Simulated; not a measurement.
# BH₄ (doublet): the correlation ladder at distance H1–H2 along a hydrogen transfer = 0.890 Å, cc-pVDZ

How much of the correlation energy of BH₄ (doublet) does each wave-function method recover here?

Method: cc-pVDZ, core rule «outside noble gas», up to 1 orbitals frozen; program: unnamed code, Gaussian basis.

Plan: UHF; CCSD(T) on ROHF; CCSD(T) on UHF; BCCD(T) on ROHF; CISD; CCSDT(Q) on ROHF; CCSDT(Q) on UHF; CCSDTQ on ROHF; CCSDTQ on UHF; CASSCF and MRCISD+Q, 3 electrons in 3 orbitals; CASSCF and NEVPT2, 3 electrons in 3 orbitals; CASSCF and MRCISD+Q, 7 electrons in 8 orbitals; CASSCF and NEVPT2, 7 electrons in 8 orbitals; Full CI.

2 further runs of the same task are left out: 2 for a known fault of the program.

## 1. The geometry

The geometry derives from fragments relaxed apart (PBE0/def2-TZVP) and kept rigid, so it is no stationary point. A hydrogen atom is moved between rigid fragments.

5 atoms, charge 0, spin multiplicity 2.

Atoms are counted from 1 here; the program's logs count them from 0.

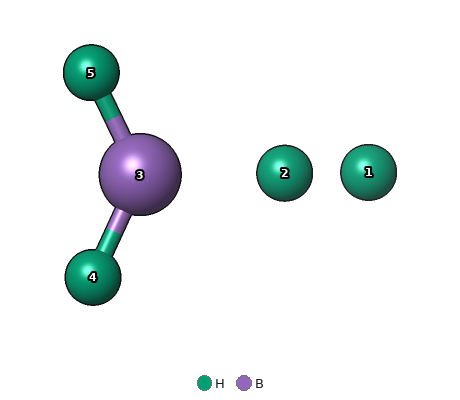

The structure; hydrogen teal, boron purple; atoms are numbered from 1 in the order of the file.

In the tables R marks a restricted open-shell determinant and U an unrestricted one; 'pair' is the active space of 3 electrons in 3 orbitals; 'valence' is the active space of 7 electrons in 8 orbitals; energies count from the table's Hartree-Fock row.

## 2. UHF

File in.yaml:

```yaml
crystal:
  periodic: [false, false, false]
  atoms:
    - {symbol: H, position_ang: [-2.221768, 0.000000, 0.000000]}
    - {symbol: H, position_ang: [-1.331768, 0.000000, 0.000000]}
    - {symbol: B, position_ang: [0.199232, 0.000000, 0.000000]}
    - {symbol: H, position_ang: [0.708305, 0.000000, 1.077008]}
    - {symbol: H, position_ang: [0.708305, 0.000000, -1.077008]}
basis:
  gaussian: {orbitals: cc-pVDZ}
magnetization: {spin_polarized: true, initial_magnetization: 1}
hamiltonian: {xc: hf}
output: {orbitals: {seedname: orbitals}}
```

Command:

```console
$ dft run in.yaml --threads 1 --pin off --events-out ev --progress --plain --max-ram 4096MiB --backend cpu
```

The program printed:

```text
Functional definition: HF
  name "HF"
  cite "Fock, Z. Phys. 61, 126 (1930) doi:10.1007/BF01340294"
  parent pbe
  exchange = exact_x
  correlation = 0
303 factors; integrals over basis functions are off by at most 9.9e-4 eV
mean field evaluation 1: about -729.8889 eV, gradient 8.1e0 eV
mean field evaluation 2: about -729.8886 eV, gradient 8.1e0 eV
mean field evaluation 4: about -730.6962 eV, gradient 9.7e-1 eV
mean field evaluation 8: about -730.7149 eV, gradient 2.0e-3 eV
mean field evaluation 16: about -730.5070 eV, gradient 9.2e-1 eV
mean field evaluation 32: about -729.7421 eV, gradient 6.5e-6 eV
mean field -730.71490631 eV, -26.8532775106 hartree, gradient 1.2e-5 eV, S^2 0.778616; 3 other end points of the search recorded, 0 dependent functions left out
reference -730.71490631 eV, -26.8532775106 hartree; 5, 4 occupied and 29, 30 virtual orbitals, 303 factors
Total energy: -730.71490631 eV, -26.8532775106 hartree
```

Wall time 0.15 s (1 thread of AMD EPYC 7R13, shared host).

From the report: ⟨S²⟩ of the determinant 0.779 (pure doublet: 0.75).

## 3. CCSD(T) on ROHF

Changes to in.yaml since step 2:

```diff
@@ -10,4 +10,3 @@
   gaussian: {orbitals: cc-pVDZ}
-magnetization: {spin_polarized: true, initial_magnetization: 1}
-hamiltonian: {xc: hf}
-output: {orbitals: {seedname: orbitals}}
+magnetization: {spin_polarized: false, initial_magnetization: 1}
+correlation: {method: ccsd_t, electrons: outside_noble_gas}
```

Same command.

The program printed (excerpt; [...] marks lines left out):

```text
Functional definition: HF
  name "HF"
  cite "Fock, Z. Phys. 61, 126 (1930) doi:10.1007/BF01340294"
  parent pbe
[...]
303 factors; integrals over basis functions are off by at most 9.9e-4 eV
[...]
mean field -730.49215394 eV, -26.8450915120 hartree, gradient 2.2e-6 eV, S^2 0.750000; 6 other end points of the search recorded, 0 dependent functions left out
[...]
determinant -730.49215394 eV, -26.8450915120 hartree, with singles and doubles -734.24053919 eV, -26.9828421290 hartree
determinant -729.62853588 eV, -26.8133541335 hartree, with singles and doubles -733.47264648 eV, -26.9546225925 hartree
1 core orbitals not correlated: weight in the atoms' cores, before any rotation towards them, 1.000 or more for the frozen orbitals, at most 0.000 for the correlated occupied ones
reference -730.49215394 eV, -26.8450915120 hartree; 4, 3 occupied and 29, 30 virtual orbitals, 303 factors
second order -2.86025785 eV of doubles, -0.11011186 eV of singles
cycle   1  -3.74841641 eV  change   -3.1e-5 eV  update   1.8e-4
[...]
cycle   6  -3.74843233 eV  change   -2.4e-6 eV  update   6.3e-7
perturbative correction -0.05746077 eV, -0.0021116443 hartree
Total energy: -734.29804704 eV, -26.9849555036 hartree
```

Wall time 0.76 s (1 thread of AMD EPYC 7R13, shared host).

From the report: correlation -3.8059 eV; T1 0.022; largest double amplitude 0.04.

## 4. CCSD(T) on UHF

Changes to in.yaml since step 3:

```diff
@@ -10,3 +10,3 @@
   gaussian: {orbitals: cc-pVDZ}
-magnetization: {spin_polarized: false, initial_magnetization: 1}
+magnetization: {spin_polarized: true, initial_magnetization: 1}
 correlation: {method: ccsd_t, electrons: outside_noble_gas}
```

The command is unchanged.

The program printed (excerpt; [...] marks lines left out):

```text
Functional definition: HF
  name "HF"
  cite "Fock, Z. Phys. 61, 126 (1930) doi:10.1007/BF01340294"
  parent pbe
[...]
303 factors; integrals over basis functions are off by at most 9.9e-4 eV
[...]
mean field -730.71490631 eV, -26.8532775106 hartree, gradient 2.6e-6 eV, S^2 0.778616; 5 other end points of the search recorded, 0 dependent functions left out
determinant -730.71490631 eV, -26.8532775106 hartree, with singles and doubles -734.24347256 eV, -26.9829499286 hartree
determinant -729.74209619 eV, -26.8175273980 hartree, with singles and doubles -733.47433670 eV, -26.9546847071 hartree
1 core orbitals not correlated: weight in the atoms' cores, before any rotation towards them, 1.000 or more for the frozen orbitals, at most 0.000 for the correlated occupied ones
reference -730.71490631 eV, -26.8532775106 hartree; 4, 3 occupied and 29, 30 virtual orbitals, 303 factors
second order -2.73053347 eV of doubles, -0.00000000 eV of singles
cycle   1  -3.52859866 eV  change   -3.2e-5 eV  update   1.1e-4
[...]
cycle   4  -3.52861199 eV  change    3.7e-6 eV  update   6.3e-6
perturbative correction -0.05400473 eV, -0.0019846373 hartree
Total energy: -734.29752303 eV, -26.9849362466 hartree
```

Wall time 0.73 s (1 thread of AMD EPYC 7R13, shared host).

From the report: ⟨S²⟩ of the determinant 0.779 (pure doublet: 0.75); correlation -3.5826 eV; T1 0.013; largest double amplitude 0.04.

## 5. BCCD(T) on ROHF

Changes to in.yaml since step 4:

```diff
@@ -10,3 +10,3 @@
   gaussian: {orbitals: cc-pVDZ}
-magnetization: {spin_polarized: true, initial_magnetization: 1}
-correlation: {method: ccsd_t, electrons: outside_noble_gas}
+magnetization: {spin_polarized: false, initial_magnetization: 1}
+correlation: {method: bccd_t, electrons: outside_noble_gas}
```

The command is unchanged.

The program printed (excerpt; [...] marks lines left out):

```text
Functional definition: HF
  name "HF"
  cite "Fock, Z. Phys. 61, 126 (1930) doi:10.1007/BF01340294"
  parent pbe
[...]
303 factors; integrals over basis functions are off by at most 9.9e-4 eV
[...]
mean field -730.49215394 eV, -26.8450915120 hartree, gradient 2.2e-6 eV, S^2 0.750000; 6 other end points of the search recorded, 0 dependent functions left out
[...]
determinant -730.49215394 eV, -26.8450915120 hartree, with singles and doubles -734.24053919 eV, -26.9828421290 hartree
determinant -729.62853588 eV, -26.8133541335 hartree, with singles and doubles -733.47264648 eV, -26.9546225925 hartree
1 core orbitals not correlated: weight in the atoms' cores, before any rotation towards them, 1.000 or more for the frozen orbitals, at most 0.000 for the correlated occupied ones
reference -730.49215394 eV, -26.8450915120 hartree; 4, 3 occupied and 29, 30 virtual orbitals, 303 factors
second order -2.86025785 eV of doubles, -0.11011186 eV of singles
cycle   1  -3.75207702 eV  change   -3.7e-3 eV  update   4.0e-3
[...]
cycle   8  -3.74923149 eV  change   -2.8e-6 eV  update   2.9e-6
perturbative correction -0.05622590 eV, -0.0020662636 hartree
Total energy: -734.29761133 eV, -26.9849394914 hartree
```

Run time: 0.95 s. Hardware: 1 thread of AMD EPYC 7R13, shared host.

From the report: correlation -3.8055 eV; largest double amplitude 0.04.

## 6. CISD

Changes to in.yaml since step 5:

```diff
@@ -11,2 +11,2 @@
 magnetization: {spin_polarized: false, initial_magnetization: 1}
-correlation: {method: bccd_t, electrons: outside_noble_gas}
+correlation: {active_space: {ras: {orbitals: [3, 1, 29], electrons: 7, max_holes: 2, max_particles: 2}, fixed_orbitals: true}}
```

The command is unchanged.

The program printed:

```text
Functional definition: HF
  name "HF"
  cite "Fock, Z. Phys. 61, 126 (1930) doi:10.1007/BF01340294"
  parent pbe
  exchange = exact_x
  correlation = 0
303 factors; integrals over basis functions are off by at most 9.9e-4 eV
mean field evaluation 1: about -729.8695 eV, gradient 9.4e0 eV
mean field evaluation 2: about -729.8692 eV, gradient 9.4e0 eV
mean field evaluation 4: about -730.4894 eV, gradient 6.2e-1 eV
mean field evaluation 8: about -730.4922 eV, gradient 5.1e-4 eV
mean field evaluation 16: about -729.6285 eV, gradient 5.4e-6 eV
mean field evaluation 32: about -729.6285 eV, gradient 5.4e-6 eV
mean field -730.49215394 eV, -26.8450915120 hartree, gradient 2.2e-6 eV, S^2 0.750000; 6 other end points of the search recorded, 0 dependent functions left out
reference -730.49215394 eV, -26.8450915120 hartree; 5, 4 occupied and 29, 30 virtual orbitals, 303 factors
state -734.09105746 eV, -26.9773487768 hartree
Total energy: -734.09105746 eV, -26.9773487768 hartree
```

It took 0.64 s on 1 thread of AMD EPYC 7R13, shared host.

From the report: 6,194 determinants.

## 7. CCSDT(Q) on ROHF

Changes to in.yaml since step 6:

```diff
@@ -11,2 +11,2 @@
 magnetization: {spin_polarized: false, initial_magnetization: 1}
-correlation: {active_space: {ras: {orbitals: [3, 1, 29], electrons: 7, max_holes: 2, max_particles: 2}, fixed_orbitals: true}}
+correlation: {method: ccsdt_q, electrons: outside_noble_gas}
```

The command is unchanged.

The program printed (excerpt; [...] marks lines left out):

```text
Functional definition: HF
  name "HF"
  cite "Fock, Z. Phys. 61, 126 (1930) doi:10.1007/BF01340294"
  parent pbe
[...]
592 factors; integrals over basis functions are off by at most 2.5e-7 eV
[...]
mean field -730.49215528 eV, -26.8450915613 hartree, gradient 2.2e-6 eV, S^2 0.750000; 6 other end points of the search recorded, 0 dependent functions left out
[...]
determinant -730.49215528 eV, -26.8450915613 hartree, with singles and doubles -734.24052538 eV, -26.9828416217 hartree
determinant -729.62853778 eV, -26.8133542036 hartree, with singles and doubles -733.47263515 eV, -26.9546221761 hartree
1 core orbitals not correlated: weight in the atoms' cores, before any rotation towards them, 1.000 or more for the frozen orbitals, at most 0.000 for the correlated occupied ones
reference -730.49215528 eV, -26.8450915613 hartree; 4, 3 occupied and 29, 30 virtual orbitals, 592 factors
second order -2.86027475 eV of doubles, -0.11011190 eV of singles
cycle   1  -3.53937414 eV  change   -5.7e-1 eV  update   5.5e-2
[...]
cycle  13  -3.82024087 eV  change    2.4e-7 eV  update   3.8e-7
perturbative correction -0.00143940 eV, -0.0000528971 hartree
Total energy: -734.31383556 eV, -26.9855357210 hartree
```

Wall time 4.5 s (1 thread of AMD EPYC 7R13, shared host).

From the report: correlation -3.8217 eV; T1 0.022; largest double amplitude 0.05.

## 8. CCSDT(Q) on UHF

Changes to in.yaml since step 7:

```diff
@@ -10,3 +10,3 @@
   gaussian: {orbitals: cc-pVDZ}
-magnetization: {spin_polarized: false, initial_magnetization: 1}
+magnetization: {spin_polarized: true, initial_magnetization: 1}
 correlation: {method: ccsdt_q, electrons: outside_noble_gas}
```

Same command.

The program printed (excerpt; [...] marks lines left out):

```text
Functional definition: HF
  name "HF"
  cite "Fock, Z. Phys. 61, 126 (1930) doi:10.1007/BF01340294"
  parent pbe
[...]
592 factors; integrals over basis functions are off by at most 2.5e-7 eV
[...]
mean field -730.71490757 eV, -26.8532775567 hartree, gradient 2.6e-6 eV, S^2 0.778616; 5 other end points of the search recorded, 0 dependent functions left out
determinant -730.71490757 eV, -26.8532775567 hartree, with singles and doubles -734.24345861 eV, -26.9829494157 hartree
determinant -729.74209817 eV, -26.8175274706 hartree, with singles and doubles -733.47432515 eV, -26.9546842825 hartree
1 core orbitals not correlated: weight in the atoms' cores, before any rotation towards them, 1.000 or more for the frozen orbitals, at most 0.000 for the correlated occupied ones
reference -730.71490757 eV, -26.8532775567 hartree; 4, 3 occupied and 29, 30 virtual orbitals, 592 factors
second order -2.73054952 eV of doubles, -0.00000000 eV of singles
cycle   1  -3.29141101 eV  change   -5.6e-1 eV  update   5.6e-2
[...]
cycle  14  -3.59764370 eV  change    6.5e-7 eV  update   2.1e-7
perturbative correction -0.00140416 eV, -0.0000516019 hartree
Total energy: -734.31395542 eV, -26.9855401259 hartree
```

Wall time 4.3 s (1 thread of AMD EPYC 7R13, shared host).

From the report: ⟨S²⟩ of the determinant 0.779 (pure doublet: 0.75); correlation -3.5990 eV; T1 0.014; largest double amplitude 0.05.

## 9. CCSDTQ on ROHF

Changes to in.yaml since step 8:

```diff
@@ -10,3 +10,3 @@
   gaussian: {orbitals: cc-pVDZ}
-magnetization: {spin_polarized: true, initial_magnetization: 1}
-correlation: {method: ccsdt_q, electrons: outside_noble_gas}
+magnetization: {spin_polarized: false, initial_magnetization: 1}
+correlation: {method: ccsdtq, electrons: outside_noble_gas}
```

Command:

```console
$ dft run in.yaml --threads 2 --pin off --events-out ev --progress --plain --max-ram 24576MiB --backend cuda --devices 0, --max-vram 18GiB
```

The program printed (excerpt; [...] marks lines left out):

```text
Functional definition: HF
  name "HF"
  cite "Fock, Z. Phys. 61, 126 (1930) doi:10.1007/BF01340294"
  parent pbe
[...]
592 factors; integrals over basis functions are off by at most 2.5e-7 eV
[...]
mean field -730.49215528 eV, -26.8450915613 hartree, gradient 2.2e-6 eV, S^2 0.750000; 6 other end points of the search recorded, 0 dependent functions left out
[...]
determinant -730.49215528 eV, -26.8450915613 hartree, with singles and doubles -734.24052496 eV, -26.9828416061 hartree
determinant -729.62853778 eV, -26.8133542036 hartree, with singles and doubles -733.47263429 eV, -26.9546221446 hartree
1 core orbitals not correlated: weight in the atoms' cores, before any rotation towards them, 1.000 or more for the frozen orbitals, at most 0.000 for the correlated occupied ones
reference -730.49215528 eV, -26.8450915613 hartree; 4, 3 occupied and 29, 30 virtual orbitals, 592 factors
second order -2.86027475 eV of doubles, -0.11011190 eV of singles
cycle   1  -3.53937531 eV  change   -5.7e-1 eV  update   5.5e-2
[...]
cycle  13  -3.82196669 eV  change   -6.1e-7 eV  update   6.0e-7
Total energy: -734.31412197 eV, -26.9855462465 hartree
```

Run time: 24 s. Hardware: 1 × H100 (card shared with other runs) with 2 threads of AMD EPYC 7R13, shared host; peak host memory 0.83 GiB.

From the report: correlation -3.8220 eV; T1 0.022; largest double amplitude 0.05.

## 10. CCSDTQ on UHF

Changes to in.yaml since step 9:

```diff
@@ -10,3 +10,3 @@
   gaussian: {orbitals: cc-pVDZ}
-magnetization: {spin_polarized: false, initial_magnetization: 1}
+magnetization: {spin_polarized: true, initial_magnetization: 1}
 correlation: {method: ccsdtq, electrons: outside_noble_gas}
```

Launched as before.

The program printed (excerpt; [...] marks lines left out):

```text
Functional definition: HF
  name "HF"
  cite "Fock, Z. Phys. 61, 126 (1930) doi:10.1007/BF01340294"
  parent pbe
[...]
592 factors; integrals over basis functions are off by at most 2.5e-7 eV
[...]
mean field -730.71490757 eV, -26.8532775567 hartree, gradient 2.6e-6 eV, S^2 0.778616; 5 other end points of the search recorded, 0 dependent functions left out
determinant -730.71490757 eV, -26.8532775567 hartree, with singles and doubles -734.24345799 eV, -26.9829493929 hartree
determinant -729.74209817 eV, -26.8175274706 hartree, with singles and doubles -733.47432438 eV, -26.9546842543 hartree
1 core orbitals not correlated: weight in the atoms' cores, before any rotation towards them, 1.000 or more for the frozen orbitals, at most 0.000 for the correlated occupied ones
reference -730.71490757 eV, -26.8532775567 hartree; 4, 3 occupied and 29, 30 virtual orbitals, 592 factors
second order -2.73054952 eV of doubles, -0.00000000 eV of singles
cycle   1  -3.29141214 eV  change   -5.6e-1 eV  update   5.6e-2
[...]
cycle  15  -3.59934097 eV  change    4.1e-7 eV  update   1.8e-7
Total energy: -734.31424853 eV, -26.9855508976 hartree
```

Wall time 25 s (1 × H100 (card shared with other runs) with 2 threads of AMD EPYC 7R13, shared host); peak host memory 0.83 GiB.

From the report: ⟨S²⟩ of the determinant 0.779 (pure doublet: 0.75); correlation -3.5993 eV; T1 0.014; largest double amplitude 0.05.

## 11. CASSCF and MRCISD+Q, 3 electrons in 3 orbitals

Changes to in.yaml since step 10:

```diff
@@ -10,3 +10,3 @@
   gaussian: {orbitals: cc-pVDZ}
-magnetization: {spin_polarized: true, initial_magnetization: 1}
-correlation: {method: ccsdtq, electrons: outside_noble_gas}
+magnetization: {spin_polarized: false, initial_magnetization: 1}
+correlation: {method: fic_mrcisd_q, electrons: outside_noble_gas, active_space: {window: {electrons: 3, orbitals: 3}}}
```

Command:

```console
$ dft run in.yaml --threads 1 --pin off --events-out ev --progress --plain --max-ram 4096MiB --backend cpu
```

The program printed (excerpt; [...] marks lines left out):

```text
Functional definition: HF
  name "HF"
  cite "Fock, Z. Phys. 61, 126 (1930) doi:10.1007/BF01340294"
  parent pbe
[...]
303 factors; integrals over basis functions are off by at most 9.9e-4 eV
[...]
mean field -730.49215394 eV, -26.8450915120 hartree, gradient 2.2e-6 eV, S^2 0.750000; 6 other end points of the search recorded, 0 dependent functions left out
reference -730.49215394 eV, -26.8450915120 hartree; 5, 4 occupied and 29, 30 virtual orbitals, 303 factors
state -731.14908280 eV, -26.8692332021 hartree
contracted CI cycle   1: correlation 0.00000000 eV, 0.0000000000 hartree, residual 1.39e1 eV
contracted CI cycle   2: correlation -2.92089295 eV, -0.1073408361 hartree, residual 2.22e0 eV
contracted CI cycle   3: correlation -2.99738077 eV, -0.1101517117 hartree, residual 5.11e-1 eV
contracted CI cycle   4: correlation -3.00189219 eV, -0.1103175031 hartree, residual 1.43e-1 eV
[...]
contracted CI cycle   5: correlation -3.26657201 eV, -0.1200443071 hartree, residual 6.56e-2 eV
contracted CI cycle   6: correlation -3.26664965 eV, -0.1200471605 hartree, residual 2.87e-2 eV
contracted CI cycle   7: correlation -3.26666461 eV, -0.1200477100 hartree, residual 1.05e-2 eV
contracted CI cycle   8: correlation -3.26666682 eV, -0.1200477913 hartree, residual 4.08e-3 eV
contracted CI cycle   9: correlation -3.26666717 eV, -0.1200478044 hartree, residual 1.80e-3 eV
contracted CI cycle  10: correlation -3.26666724 eV, -0.1200478070 hartree, residual 7.57e-4 eV
state -730.85309324 eV, -26.8583557867 hartree; corrected -734.33633403 eV, -26.9863625245 hartree
state -730.85309324 eV, -26.8583557867 hartree; corrected -734.33633403 eV, -26.9863625245 hartree
the orbitals are reached from a further start. From the first start the search ends at -731.14908261 eV, -26.8692331953 hartree
WARN: the results are in doubt because another end's mean lies 0.296 eV lower, and its corrected mean 0.015 eV higher
Total energy: -734.33633403 eV, -26.9863625245 hartree
In doubt: another end's mean lies 0.296 eV lower, and its corrected mean 0.015 eV higher
```

Wall time 0.76 s (1 thread of AMD EPYC 7R13, shared host).

From the report: 9 determinants; active occupations 1.98, 1.00, 0.02. Mind the lines of doubt at the end of the log.

## 12. CASSCF and NEVPT2, 3 electrons in 3 orbitals

Changes to in.yaml since step 11:

```diff
@@ -11,2 +11,2 @@
 magnetization: {spin_polarized: false, initial_magnetization: 1}
-correlation: {method: fic_mrcisd_q, electrons: outside_noble_gas, active_space: {window: {electrons: 3, orbitals: 3}}}
+correlation: {method: sc_nevpt2, electrons: outside_noble_gas, active_space: {window: {electrons: 3, orbitals: 3}}}
```

The command is unchanged.

The program printed (excerpt; [...] marks lines left out):

```text
Functional definition: HF
  name "HF"
  cite "Fock, Z. Phys. 61, 126 (1930) doi:10.1007/BF01340294"
  parent pbe
[...]
303 factors; integrals over basis functions are off by at most 9.9e-4 eV
[...]
mean field -730.49215394 eV, -26.8450915120 hartree, gradient 2.2e-6 eV, S^2 0.750000; 6 other end points of the search recorded, 0 dependent functions left out
reference -730.49215394 eV, -26.8450915120 hartree; 5, 4 occupied and 29, 30 virtual orbitals, 303 factors
state -731.14908280 eV, -26.8692332021 hartree
state -731.14908280 eV, -26.8692332021 hartree; corrected -733.53352672 eV, -26.9568599000 hartree
state -730.85309324 eV, -26.8583557867 hartree
state -730.85309324 eV, -26.8583557867 hartree; corrected -733.47351756 eV, -26.9546546042 hartree
state -731.14908280 eV, -26.8692332021 hartree; corrected -733.53352672 eV, -26.9568599000 hartree
Total energy: -733.53352672 eV, -26.9568599000 hartree
```

Run time: 0.45 s. Hardware: 1 thread of AMD EPYC 7R13, shared host.

From the report: 9 determinants; active occupations 1.97, 1.00, 0.03.

(Part 1 of 2 ends here.)
